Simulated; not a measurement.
```xyz
2
Lattice="2.8810 0.0000 0.0000 0.0000 2.8810 0.0000 0.0000 0.0000 2.8810" Properties=species:S:1:pos:R:3 pbc="T T T"
Ni    1.4405    1.4405    1.4405
Al    0.0000    0.0000    0.0000
```

Space group Pm-3m; the program warned that a starting moment wasn't kept; spin-polarised, but the moments vanished.

These are results of Kohn-Sham DFT of a periodic cell, PBE, built-in PAW, not measurements.

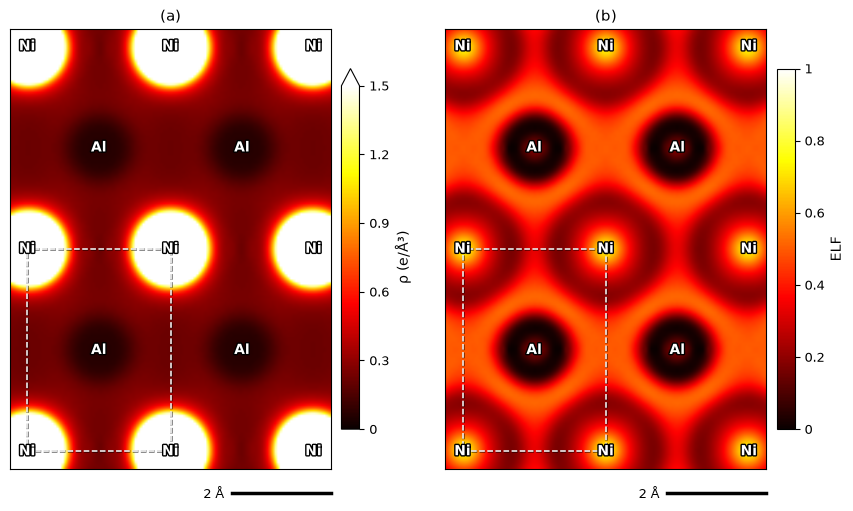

AlNi. (a) valence pseudo-density; (b) ELF on the (011) plane of the conventional cell.

**What does the map show?**

The plane passes through Ni and Al nuclei.
Al–Ni (2.50 Å): ρ is about 0.3 e/Å³ halfway; the ELF is about 0.40 at the midpoint.
Between the atoms the lowest density in this plane is 0.22 e/Å³.
The features right at Ni lie inside the PAW spheres, where the map follows smoothed inner orbitals and isn't to be read closely.

**Metal or insulator at this level of theory?**

It is metallic or semimetallic at this level of theory: no gap opens.

Timing: the PBE single point behind this (2 atoms in its input) took 0.72 s on 2 threads of AMD EPYC 9R45 (Zen 5), with a peak memory of 0.36 GiB. The host was shared with other jobs. The program was a development build.
